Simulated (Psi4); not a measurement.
**CCl3F (trichlorofluoromethane): the dipole moment, rung by rung**

The species is CCl3F (5 atoms), meant as a singlet with charge 0. As SMILES, `FC(Cl)(Cl)Cl`. Geometry: relaxed at PBE0-D4/def2-TZVP.

| atom | x (Å) | y (Å) | z (Å) |
| --- | --- | --- | --- |
| F | 0.9119 | -0.8207 | 0.6774 |
| C | 0.0447 | -0.0402 | 0.0332 |
| Cl | -1.3845 | 0.1576 | 1.0410 |
| Cl | -0.3800 | -0.8145 | -1.4892 |
| Cl | 0.8079 | 1.5178 | -0.2624 |

Each level gives the dipole moment (D). The values are calculated.

**What was measured.** NIST CCCBDB gives the dipole moment of the gas as 0.45 D.

```csv
level,kind,program,value (D),computed − measured,CPU time
BLYP/6-31G* (spherical functions),GGA,Psi4,0.10,-0.35,33 s
PBE/6-31G* (spherical functions),GGA,Psi4,0.09,-0.36,37 s
TPSS/6-31G* (spherical functions),meta-GGA,Psi4,0.13,-0.32,72 s
B3LYP/6-31G* (spherical functions),global hybrid,Psi4,0.22,-0.23,25 s
M06-2X/6-31G* (spherical functions),hybrid meta-GGA,Psi4,0.28,-0.17,56 s
PBE0/6-31G* (spherical functions),global hybrid,Psi4,0.23,-0.22,18 s
TPSSh/6-31G* (spherical functions),hybrid meta-GGA,Psi4,0.18,-0.27,72 s
HSE06/6-31G* (spherical functions),range-separated hybrid,Psi4,0.23,-0.22,74 s
```

Nearest: M06-2X/6-31G* (spherical functions) (-0.17 D); farthest: PBE/6-31G* (spherical functions) (-0.36 D). The measured dipole is a vibrational average, so differences of a few hundredths of a debye mean little. Computed less measured by kind, in D (6-31G* rows): GGA -0.36 to -0.35; meta-GGA -0.32; global hybrid -0.27 to -0.17; range-separated hybrid -0.22. Magnitudes only: a small dipole may point the other way at some levels. Times are those of the runs behind each value, whatever else they computed, on shared processors: orders of magnitude only.

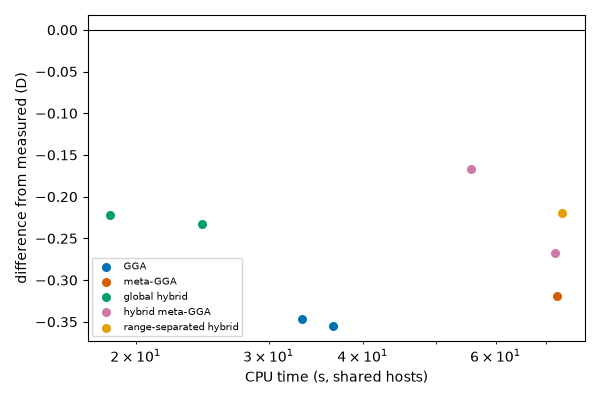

Difference from the measured value against processor time, one point a level.

Hardware used for the timed runs behind this: one thread of Intel Xeon at 2.5 GHz (Skylake/Cascade Lake). The hosts were shared with other jobs.
